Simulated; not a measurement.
# Ta_Al in Al2HgS4 (I-4), charge −1

Wanted: the geometry of Ta_Al at charge −1 in Al2HgS4 (I-4), and the states that it brings. We take a cell of 56 host atoms with 1 Al taken out and 1 Ta put in.

Program: an electronic-structure code. Level of theory: plane-wave PAW DFT, PBEsol; relaxation and single points of a defect supercell at fixed charge in a uniform background. Results are calculated unless marked as measured.

## 1. The structure

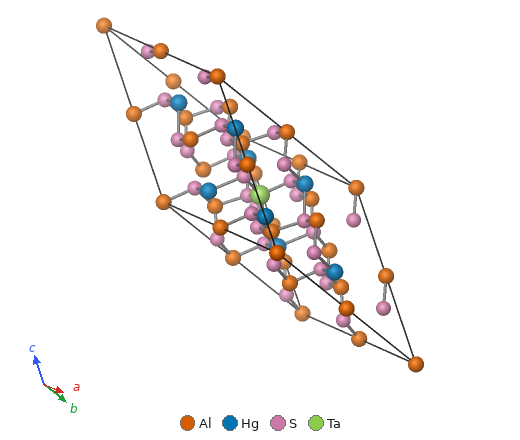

Start, viewed slightly off an axis; aluminium orange, mercury blue, sulfur pink, tantalum green. Bonds to atoms that aren't drawn are left out. Some periodic images of atoms are drawn too.

The cell holds 56 atoms: 15 Al, 8 Hg, 32 S and 1 Ta. Its edges and angles: a = 12.839 Å, b = 12.839 Å, c = 12.839 Å, α = 129.2°, β = 129.2°, γ = 74.7°. It derives from Al2HgS4 (space group I-4). Nearest the centre at fractional (0.625, 0.375, 0.750): Ta36 at 0.00 Å, S54 at 2.26 Å, S39 at 2.26 Å, S14 at 2.26 Å, S41 at 2.26 Å, Al44 at 3.75 Å, Hg45 at 3.75 Å, Al9 at 3.75 Å. The cell carries charge −1.

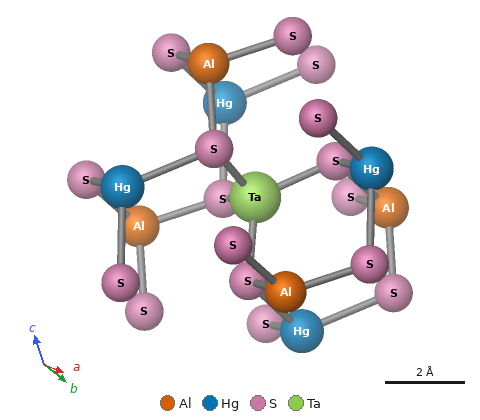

The atoms within 5 Å of the centre.

Structure file:

```xyz
56
Lattice="-5.5083 5.5083 10.2057 5.5083 -5.5083 10.2057 5.5083 5.5083 -10.2057" Properties=species:S:1:pos:R:3 pbc="T T T"
Al    2.7542    0.0000    2.5514
Al    0.0000    0.0000    5.1028
Hg    0.0000    0.0000    0.0000
S     1.2609   -1.2552    3.7011
S     1.4932    4.0094   -1.4017
S     1.4989    1.4932    1.4017
S     1.2552    1.2609    6.5045
Al    5.5083    2.7542   -2.5514
Al    2.7542    2.7542    0.0000
Hg    2.7542    2.7542   -5.1028
S     4.0151    1.4989   -1.4017
S     4.2474    6.7635   -6.5045
S     4.2531    4.2474   -3.7011
S     4.0094    4.0151    1.4017
Al    5.5083   -2.7542    7.6542
Al    2.7542   -2.7542   10.2057
Hg    2.7542   -2.7542    5.1028
S     4.0151   -4.0094    8.8039
S     4.2474    1.2552    3.7011
S     4.2531   -1.2609    6.5045
S     4.0094   -1.4932   11.6074
Al    8.2625    0.0000    2.5514
Al    5.5083    0.0000    5.1028
Hg    5.5083    0.0000    0.0000
S     6.7692   -1.2552    3.7011
S     7.0015    4.0094   -1.4017
S     7.0072    1.4932    1.4017
S     6.7635    1.2609    6.5045
Al    0.0000    2.7542    7.6542
Al   -2.7542    2.7542   10.2057
Hg   -2.7542    2.7542    5.1028
S    -1.4932    1.4989    8.8039
S    -1.2609    6.7635    3.7011
S    -1.2552    4.2474    6.5045
S    -1.4989    4.0151   11.6074
Ta    2.7542    5.5083    2.5514
Al    0.0000    5.5083    5.1028
Hg    0.0000    5.5083    0.0000
S     1.2609    4.2531    3.7011
S     1.4932    9.5177   -1.4017
S     1.4989    7.0015    1.4017
S     1.2552    6.7692    6.5045
Al    2.7542    0.0000   12.7571
Al    0.0000    0.0000   15.3085
Hg    0.0000    0.0000   10.2057
S     1.2609   -1.2552   13.9068
S     1.4932    4.0094    8.8039
S     1.4989    1.4932   11.6074
S     1.2552    1.2609   16.7102
Al    5.5083    2.7542    7.6542
Al    2.7542    2.7542   10.2057
Hg    2.7542    2.7542    5.1028
S     4.0151    1.4989    8.8039
S     4.2474    6.7635    3.7011
S     4.2531    4.2474    6.5045
S     4.0094    4.0151   11.6074
```

Screening for the image-charge correction: ε∞ = (6.12, 6.12, 5.71), ε0 = (10.48, 10.48, 9.47), computed on the host (DFPT, PBEsol).

The cell's shortest repeat is 11.0 Å.

Spin is on, and the cell's moment is fixed at 1 μB.

## 2. Geometry, PBEsol

The atoms start from small random displacements, which break the site symmetry. Forces are taken at one point at (¼, ¼, ¼). The cell holds 1 electron more than the neutral one, with a uniform background that keeps it neutral on the whole. The electron count is odd, so at least one spin is unpaired; this run locks the moment at 1 μB.

qm1_M1.relax/input.yaml reads:

```yaml
crystal:
  lattice:
    - [-2.75415189, 2.75415189, 5.10282578]
    - [2.75415189, -2.75415189, 5.10282578]
    - [2.75415189, 2.75415189, -5.10282578]
  atoms:
    - { symbol: Al, position: [0.25, 0.75, 0.5] }
    - { symbol: Al, position: [0.5, 0.5, 0.0] }
    - { symbol: Hg, position: [0.0, 0.0, 0.0] }
    - { symbol: S, position: [0.13477845, 0.59156486, 0.00103587] }
    - { symbol: S, position: [0.59052899, 0.13374258, 0.99896413] }
    - { symbol: S, position: [0.40843514, 0.40947101, 0.54321359] }
    - { symbol: S, position: [0.86625742, 0.86522155, 0.45678641] }
  supercell: [2, 2, 2]
  defects: [{ substitution: { at: 35, symbol: Ta } }]
total_charge: -1
basis:
  ecutwfc: 420
  xc_grid: 2
hamiltonian:
  xc: pbesol
kpoints:
  mp_grid: { grid: [1, 1, 1], shift: [0.25, 0.25, 0.25] }
magnetization:
  spin_polarized: true
  initial_magnetization: 1
  spin_locking: { lock_magnetization: hard }
scf:
  occupations: { method: fixed }
  max_iter: 100
output:
  forces: true
  charged_corrections: { epsilon: [6.12, 6.12, 5.71], static_epsilon: [10.48, 10.48, 9.47] }
relax:
  f_tol: 0.02
  max_steps: 80
  random_displacement: { seed: 4656 }
checkpoint:
  write: "../qm1_M1.relax.run"
  compress: false
  write_wavefunctions: true
  write_every: 100000
```

Started as:

```
> dft run input.yaml --threads 4 --pin off --max-ram 6594MiB --backend cpu --events-out ev --progress --plain --runs-dir out
```

Numbers of over 12 decimals in the logs are rounded to 6 here.

What it wrote:

```text
[... repeated set-up lines and file paths are left out, and long positions are rounded to six places ...]
Engine: dft, aarch64-unknown-linux-gnu
Pseudopotentials: kind: paw
Pseudopotential: Al, paw, valence charge 3, recommended cutoff 420 eV (normal), Al.paw
Pseudopotential: Hg, paw, valence charge 20, recommended cutoff 420 eV (normal), Hg.paw
Pseudopotential: S, paw, valence charge 6, recommended cutoff 420 eV (normal), S.paw
Pseudopotential: Ta, paw, valence charge 13, recommended cutoff 420 eV (normal), Ta.paw
Functional definition: PBEsol
  exchange = pbesol_x
  correlation = pbesol_c
Crystal: 56 atoms, lattice volume = 1238.615 Å³
Basis set: ecut = 420 eV, 24211 PW (Γ), exchange–correlation on 180×180×180 points (8 copies of the dense FFT grid, shifted against one another)
Bands: 262, of which v1, the nominal top of the filled ones, is band 206 counted from 1 (205 counted from 0)
Symmetry: 1 space group operations
k-points: 1
Non-local potential: Al, projectors of the file, l = 0: 2, l = 1: 2, l = 2: 1
Non-local potential: Hg, projectors of the file, l = 0: 3, l = 1: 2, l = 2: 2, l = 3: 1
Non-local potential: S, projectors of the file, l = 0: 2, l = 1: 2, l = 2: 2
Non-local potential: Ta, projectors of the file, l = 0: 3, l = 1: 2, l = 2: 2, l = 3: 1
PAW form: soft (Blöchl's): semilocal exchange-correlation on the pseudo side does not see the compensation charge
PAW frozen core: Al, regenerated for the run's functional, and the local potential with it (the file was generated under x = pbe(κ = 0.804, μ = 0.219515), c = pbe(β = 0.066725))
PAW frozen core: Hg, regenerated for the run's functional, and the local potential with it (the file was generated under x = pbe(κ = 0.804, μ = 0.219515), c = pbe(β = 0.066725))
PAW frozen core: S, regenerated for the run's functional, and the local potential with it (the file was generated under x = pbe(κ = 0.804, μ = 0.219515), c = pbe(β = 0.066725))
PAW frozen core: Ta, regenerated for the run's functional, and the local potential with it (the file was generated under x = pbe(κ = 0.804, μ = 0.219515), c = pbe(β = 0.066725))
PAW one-centre angular grid: Al, 110 points (default); XC on 64 Gauss nodes
PAW one-centre angular grid: Hg, 590 points (default); XC on 64 Gauss nodes
PAW one-centre angular grid: S, 110 points (default); XC on 64 Gauss nodes
PAW one-centre angular grid: Ta, 590 points (default); XC on 64 Gauss nodes
Initial density: superposition of atomic densities (chi_scale 0.1, normalization cell, long waves kept (reshape's long-wave potential 0.13 eV rms))
Starting moments: Σ|m| = 1 μB on 56 of 56 sites
Initial wavefunctions: pseudopotential atomic-orbital guess
Functional: x = pbesol(κ = 0.804, μ = 0.123457), c = pbesol(β = 0.046)
SCF iter   1: F=—  HF=-155402.391955 eV  |F-HF|=—  |Δ(HF+E_count)|=         —  Δρ=3.42e-2 (↑3.42e-2 ↓3.29e-2)  dr2=1.32e2  dr2_m=1.07e-1  M=1.000 μB ∫|m|=1.013 μB  β_m=0.30  ethr=3.10e-3  ⟨swp⟩=5.0  Hψ=1606  notcnv=0  defer=106
preconditioner: auto → Resta (q_TF=auto, 2.270 Å⁻¹)  ε∞=5.4  [insulator: Δε(μ)=0.337 eV  Ē_g=9.223 eV  n_scr=250 (ndim 8)  ℏωp=19.4 eV  f_vac=0.000  ε∞_Penn≈5.4]
spin=Collinear: Resta preconditioning applied to the charge; magnetization (m = ρ↑ − ρ↓) channel mixes plain (no charge-response kernel on spin).
SCF iter   2: F=—  HF=-155379.887314 eV  |F-HF|=—  |Δ(HF+E_count)|=    2.25e1  Δρ=1.80e-2 (↑1.80e-2 ↓1.74e-2)  dr2=3.40e1  dr2_m=5.76e-2  M=1.000 μB ∫|m|=1.062 μB  β_m=0.44  ethr=3.10e-3  ⟨swp⟩=3.5  Hψ=922  notcnv=0  defer=103
SCF iter   3: F=—  HF=-155370.818256 eV  |F-HF|=—  |Δ(HF+E_count)|=    9.07e0  Δρ=6.55e-3 (↑6.42e-3 ↓6.55e-3)  dr2=2.83e0  dr2_m=1.58e-3  M=1.000 μB ∫|m|=1.054 μB  β_m=0.58  ethr=3.10e-3  ⟨swp⟩=3.0  Hψ=865  notcnv=0  defer=101
SCF iter   4: F=—  HF=-155370.080388 eV  |F-HF|=—  |Δ(HF+E_count)|=   7.38e-1  Δρ=1.94e-3 (↑1.92e-3 ↓1.94e-3)  dr2=1.73e-1  dr2_m=2.60e-4  M=1.000 μB ∫|m|=1.086 μB  β_m=0.69  ethr=6.88e-4  ⟨swp⟩=3.0  Hψ=752  notcnv=0  defer=105
SCF iter   5: F=—  HF=-155370.079660 eV  |F-HF|=—  |Δ(HF+E_count)|=   7.28e-4  Δρ=4.65e-4 (↑4.65e-4 ↓4.58e-4)  dr2=1.41e-2  dr2_m=7.03e-5  M=1.000 μB ∫|m|=1.100 μB  β_m=0.81  ethr=4.20e-5  ⟨swp⟩=3.0  Hψ=638  notcnv=0  defer=109
SCF iter   6: F=—  HF=-155370.084354 eV  |F-HF|=—  |Δ(HF+E_count)|=   4.69e-3  Δρ=2.19e-4 (↑2.19e-4 ↓2.05e-4)  dr2=4.30e-3  dr2_m=1.27e-5  M=1.000 μB ∫|m|=1.105 μB  β_m=0.81  ethr=3.43e-6  ⟨swp⟩=3.0  Hψ=711  notcnv=0  defer=109
SCF iter   7: F=—  HF=-155370.086016 eV  |F-HF|=—  |Δ(HF+E_count)|=   1.66e-3  Δρ=1.38e-4 (↑1.38e-4 ↓9.06e-5)  dr2=1.94e-3  dr2_m=2.06e-5  M=1.000 μB ∫|m|=1.106 μB  β_m=0.78  ethr=1.05e-6  ⟨swp⟩=2.0  Hψ=870  notcnv=0  defer=109
SCF iter   8: F=—  HF=-155370.086096 eV  |F-HF|=—  |Δ(HF+E_count)|=   7.97e-5  Δρ=3.28e-5 (↑3.28e-5 ↓3.13e-5)  dr2=7.88e-5  dr2_m=1.65e-7  M=1.000 μB ∫|m|=1.106 μB  β_m=0.80  ethr=4.71e-7  ⟨swp⟩=2.0  Hψ=542  notcnv=0  defer=109
SCF iter   9: F=-155370.086149 eV  HF=-155370.086144 eV  |F-HF|=5.14e-6  |Δ(HF+E_count)|=   4.78e-5  Δρ=9.83e-6 (↑9.83e-6 ↓9.61e-6)  dr2=7.27e-6  dr2_m=1.62e-8  M=1.000 μB ∫|m|=1.106 μB  ethr=2.43e-9  ⟨swp⟩=3.0  Hψ=1611  notcnv=0
SCF 1 converged in 9 iterations: F = -155370.086149 eV  dr2 = 7.27e-6
  greatest PAW one-centre occupation: 1.000 electrons in one spin orbital (limit 2), on the Hg atom at site 37 (counted from 0), in its partial waves of l = 0
relax step   1: F+E_penalty+E_count = -155370.08614904 eV  Δ(F+E_penalty+E_count) = +0.000e0 eV  max|allowed force component| = 1.608e0 eV/Å  Δτ_max = 0.0000 Å  (9 SCF iters, dr2 threshold 1.00e-5 eV, accepted)
[... the SCF cycles and remarks between the steps are left out from here to the last step ...]
relax step   2: F+E_penalty+E_count = -155371.40649572 eV  Δ(F+E_penalty+E_count) = -1.320e0 eV  max|allowed force component| = 6.280e-1 eV/Å  Δτ_max = 0.1563 Å  (7 SCF iters, dr2 threshold 1.00e-4 eV, accepted)
relax step   3: F+E_penalty+E_count = -155371.52777829 eV  Δ(F+E_penalty+E_count) = -1.213e-1 eV  max|allowed force component| = 6.327e-1 eV/Å  Δτ_max = 0.2000 Å  (8 SCF iters, dr2 threshold 2.46e-5 eV, accepted)
relax step   4: F+E_penalty+E_count = -155371.58792406 eV  Δ(F+E_penalty+E_count) = -6.015e-2 eV  max|allowed force component| = 1.860e-1 eV/Å  Δτ_max = 0.1707 Å  (7 SCF iters, dr2 threshold 6.10e-5 eV, accepted)
relax step   5: F+E_penalty+E_count = -155371.61761628 eV  Δ(F+E_penalty+E_count) = -2.969e-2 eV  max|allowed force component| = 2.949e-2 eV/Å  Δτ_max = 0.0494 Å  (7 SCF iters, dr2 threshold 2.99e-6 eV, accepted)
SCF iter   1: F=—  HF=-155371.618439 eV  |F-HF|=—  |Δ(HF+E_count)|=         —  Δρ=2.28e-4 (↑2.28e-4 ↓2.21e-4)  dr2=2.93e-3  dr2_m=1.77e-5  M=1.000 μB ∫|m|=1.121 μB  β_m=0.30  ethr=6.70e-6  ⟨swp⟩=5.0  Hψ=1033  notcnv=0  defer=109
SCF iter   2: F=—  HF=-155371.617962 eV  |F-HF|=—  |Δ(HF+E_count)|=   4.76e-4  Δρ=1.57e-4 (↑1.57e-4 ↓1.53e-4)  dr2=1.25e-3  dr2_m=8.91e-6  M=1.000 μB ∫|m|=1.121 μB  β_m=0.58  ethr=7.12e-7  ⟨swp⟩=1.0  Hψ=550  notcnv=0  defer=109
SCF iter   3: F=—  HF=-155371.617678 eV  |F-HF|=—  |Δ(HF+E_count)|=   2.85e-4  Δρ=5.14e-5 (↑5.14e-5 ↓3.98e-5)  dr2=2.77e-4  dr2_m=1.88e-6  M=1.000 μB ∫|m|=1.121 μB  β_m=0.53  ethr=3.05e-7  ⟨swp⟩=2.5  Hψ=763  notcnv=0  defer=95
SCF iter   4: F=—  HF=-155371.617651 eV  |F-HF|=—  |Δ(HF+E_count)|=   2.67e-5  Δρ=2.20e-5 (↑2.20e-5 ↓1.98e-5)  dr2=3.28e-5  dr2_m=2.35e-7  M=1.000 μB ∫|m|=1.121 μB  β_m=0.63  ethr=6.75e-8  ⟨swp⟩=2.0  Hψ=680  notcnv=0  defer=91
SCF iter   5: F=—  HF=-155371.618850 eV  |F-HF|=—  |Δ(HF+E_count)|=   1.20e-3  Δρ=6.11e-6 (↑6.11e-6 ↓5.82e-6)  dr2=2.75e-6  dr2_m=1.32e-8  M=1.000 μB ∫|m|=1.121 μB  β_m=0.67  ethr=7.99e-9  ⟨swp⟩=2.0  Hψ=542  notcnv=0  defer=91
SCF iter   6: F=—  HF=-155371.618850 eV  |F-HF|=—  |Δ(HF+E_count)|=   1.47e-7  Δρ=1.76e-6 (↑1.76e-6 ↓1.73e-6)  dr2=3.04e-7  dr2_m=1.25e-9  M=1.000 μB ∫|m|=1.121 μB  β_m=0.82  ethr=6.69e-10  ⟨swp⟩=2.0  Hψ=632  notcnv=0  defer=91
SCF iter   7: F=-155371.618850 eV  HF=-155371.618850 eV  |F-HF|=8.53e-9  |Δ(HF+E_count)|=   3.47e-8  Δρ=6.99e-7 (↑6.99e-7 ↓6.60e-7)  dr2=4.24e-8  dr2_m=2.00e-10  M=1.000 μB ∫|m|=1.121 μB  ethr=2.43e-11  ⟨swp⟩=4.0  Hψ=1447  notcnv=0
SCF 6 converged in 7 iterations: F = -155371.618850 eV  dr2 = 4.24e-8
relax step   6: F+E_penalty+E_count = -155371.61885006 eV  Δ(F+E_penalty+E_count) = -1.234e-3 eV  max|allowed force component| = 1.098e-2 eV/Å  Δτ_max = 0.0085 Å  (7 SCF iters, accepted)
NSCF: frozen V_eff on 1 k-points
the band table was solved once a step of the walk had ended and its energy, with any forces and stress, was formed, with the checks that follow a solve (2366 applications of the Hamiltonian). They found nothing against the state; [...]
SCF converged after 7 iterations
Stability checked in part: among states of this total moment the steps that led to this state did not find it unstable. No probe was made; neither looks for a lower state of another moment (fixed_total_moment; see scf.lower_state_search)
Magnetization: 1.0000 μB (206.0000 up, 205.0000 down)
Absolute magnetization: 1.1216 μB (∫|ρ↑−ρ↓|, with the PAW one-centre terms)
Spin contamination: 0.0074 ħ² per cell (⟨S²⟩ above its minimum at these occupations)
Per-site moments (μB) at R_I (Å): [(-9.254245272861714e-5, 0.931059), (0.000778151, 0.928932), (0.000993613, 1.043405), [... 53 left out ...]
Free energy (F): -155371.618850 eV
Harris-Foulkes:  -155371.618850 eV  (|F-HF|=8.53e-9)
Internal energy: -155371.618850 eV  (E = F + TS)
E sigma→0 (E₀):  -155371.618850 eV
Fermi energy:    7.772927 (↑ 7.772927, ↓ 7.666802) eV
--- Per-component energies (eV) ---
  E_band       = -4607.429825
  E_kinetic    = 8988.431745
  E_local      = -37783.957198  (includes V_loc(G=0)·N_el)
  E_nonlocal   = 1703.297845
  E_hartree    = 15949.158488
  E_xc         = -5644.489180
  E_vxc        = -5542.279824  (∫ρ·V_xc dr)
  E_paw        = -112192.690767  (= ΣΔE_a)
  E_vpaw       = -3871.247266  (= ΣTr[D̂ρ^β])
  E_aug_tail   = 0.007381  (compensation charges beyond the density's cutoff)
  E_ewald      = -26396.489486
  E_core_change = 5.112320  (= ΣΔE_core)
  E_smearing   = -0.000000  (= −TS)
  E_closure    = 0.000000  (closes the sum)
  E_deformation_potential = -12.263446  (in the stress; not in F)
  Σ components = -155371.618850   (vs F -155371.618850, Δ=0.00e0)
--- Forces (eV/Å), atoms counted from 1 ---
  atom   1  Al    -0.00300120     0.00042259    -0.00272120
  atom   2  Al     0.00161566    -0.00507290    -0.00438402
  [... 6 atoms left out ...]
  atom   9  Al     0.00499008    -0.00540508    -0.00098489
  [... 4 atoms left out ...]
  atom  14  S      0.00831654     0.00427917    -0.00554945
  [... 15 atoms left out ...]
  atom  30  Al     0.00084872     0.00627830    -0.00177670
  [... 5 atoms left out ...]
  atom  36  Ta    -0.00226272     0.00490814    -0.00307014
  [... 1 atom left out ...]
  atom  38  Hg     0.00497857     0.00052983    -0.00021599
  atom  39  S     -0.00372938    -0.00586152    -0.00187491
  [... 1 atom left out ...]
  atom  41  S      0.00654392    -0.01033919     0.00464558
  [... 2 atoms left out ...]
  atom  44  Al     0.00946677     0.00976633    -0.00437585
  atom  45  Hg    -0.00784230    -0.00464417     0.00283947
  [... 8 atoms left out ...]
  atom  54  S     -0.00278880    -0.00334838     0.00072306
  [... 2 atoms left out ...]
  max |Σ_I F_I| component: 2.43e-5 eV/Å
--- Charged-cell corrections in eV (Makov–Payne, q = -1.000 e, ε = [10.480, 10.480, 9.470]) ---
  F (periodic)     = -155371.618850  (uncorrected; the corrections below are reported, never added to it)
  E_corr1          = +0.189999  (monopole, q²α_M/2ε̄L, of the cell on which ε is isotropic)
  F Makov-Payne    = -155371.428851  (F + E_corr1; no measured alignment; for a localised charge, not one spread in a band: unchecked)
  no potential alignment in this run, which stands beside a crystal: run the host's input off dft write-host-input, and read the two finished runs by dft place-levels (neither reads a slab, a wire or a sheet, whose cell leaves a vacuum)
--- Band table (eV) ---
  k-point 0 ↑: bands = ["-108.4497", "-108.4485", "-108.4479", "-108.4456", [... 254 left out ...] "11.7457", "11.7469", "11.8260", "11.9544"]
  k-point 0 ↓: bands = ["-108.4495", "-108.4483", "-108.4477", "-108.4454", [... 254 left out ...] "11.7534", "11.7547", "11.8364", "11.9689"]
--- Relaxed structure (6 steps of the walk, 6 accepted, 0 SCFs on fresh bases) ---
  F+E_penalty+E_count = -155371.61885006 eV   max|allowed force component| = 1.098e-2 eV/Å
  atoms:
    - { symbol: Al, position: [0.127160, 0.377072, 0.250705] }
    - { symbol: Al, position: [0.249954, 0.249138, -0.002214] }
    [... 6 atoms left out ...]
    - { symbol: Al, position: [0.245274, 0.250279, 0.497700] }
    [... 4 atoms left out ...]
    - { symbol: S, position: [0.428642, 0.432412, 0.727154] }
    [... 15 atoms left out ...]
    - { symbol: Al, position: [0.753453, 0.247022, 0.003366] }
    [... 5 atoms left out ...]
    - { symbol: Ta, position: [0.626755, 0.375309, 0.752523] }
    [... 1 atom left out ...]
    - { symbol: Hg, position: [0.502735, -0.005797, 0.503894] }
    - { symbol: S, position: [0.568499, 0.294011, 0.497288] }
    [... 1 atom left out ...]
    - { symbol: S, position: [0.707988, 0.200573, 0.774772] }
    [... 2 atoms left out ...]
    - { symbol: Al, position: [0.753087, 0.755491, 0.006281] }
    - { symbol: Hg, position: [0.490935, 0.498624, -0.002569] }
    [... 8 atoms left out ...]
    - { symbol: S, position: [0.800064, 0.573420, 1.007847] }
    [... 2 atoms left out ...]
```

Run time: 3.3 min. Hardware: 4 threads of Arm Neoverse V1, shared host; peak memory 3.7 GiB.

The steps of the relaxation:

| step | energy less that of the first step (eV) | largest force component (eV/Å) |
| --- | --- | --- |
| 1 | 0.0000 | 1.6085 |
| 2 | -1.3203 | 0.6280 |
| 3 | -1.4416 | 0.6327 |
| 4 | -1.5018 | 0.1860 |
| 5 | -1.5315 | 0.0295 |
| 6 | -1.5327 | 0.0110 |

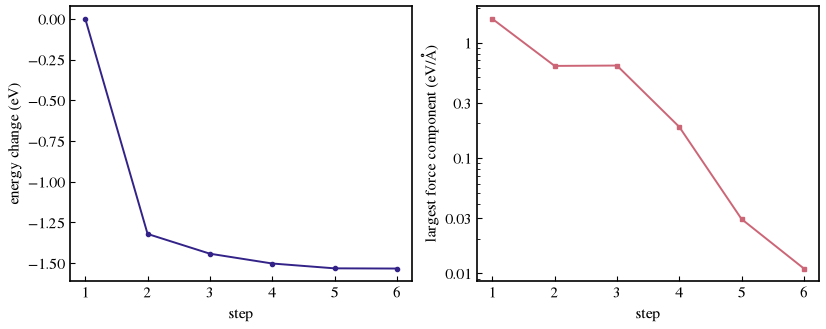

Energy and largest force along the relaxation.

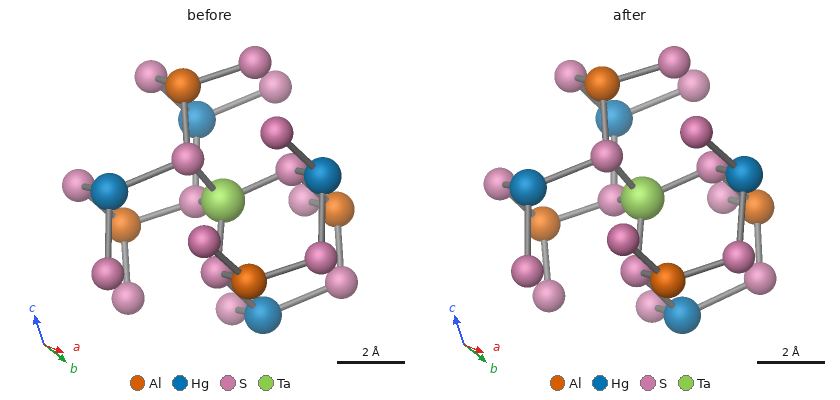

Before and after: the atoms that start within 5 Å of the centre. S7, which moves most, is ringed if it is among them.

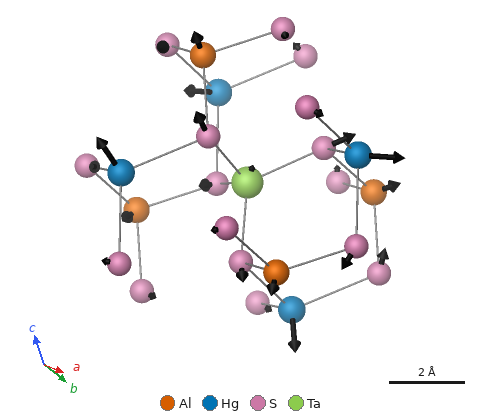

Displacements in the relaxation from the typed sites near the centre, exaggerated, the mean shift taken out; the longest in the cell stands for 0.13 Å.

The atoms that moved most (Å, from the sites as typed, ahead of the random displacement, the mean shift of all atoms taken out):

```
atom      dx      dy      dz  length
  S7  -0.066  -0.070   0.084   0.128
 S26   0.064  -0.067  -0.075   0.119
 S53  -0.059   0.066  -0.074   0.115
 S20   0.064   0.059   0.070   0.112
Hg52  -0.074  -0.034   0.065   0.104
Hg45   0.026  -0.062  -0.078   0.104
Hg38  -0.027   0.063  -0.069   0.097
Hg17   0.057   0.016   0.077   0.097
```

The largest force component ends at 0.0110 eV/Å, within the tolerance of 0.02 eV/Å. The energy fell by 1.53 eV, counted from the randomly displaced start.

Neighbours of Ta36 at the end:

```
atom  distance (Å)
 S39         2.319
 S14         2.320
 S54         2.323
 S41         2.324
Al30         3.795
Al44         3.804
Al37         3.806
Hg17         3.809
 Al9         3.812
Hg38         3.823
Hg45         3.823
Hg52         3.838
```

[end of part 1 of 2]

[Logs are printed without paths, hosts, clocks, repeated set-up lines and the standing remarks that a program may print on its own settings, such as how far it seeks lower states.]

[Hosts, paths, dates, database ids (printed as entryN), source tags and the programs' standing remarks are cut or masked in the printed files.]

[A defect's name tells the site on which it was built; relaxed atoms can leave that site.]

[For some hosts the program warned that the k-mesh of the response run may be too coarse for force constants and the static dielectric constant; such warnings are not shown here.]
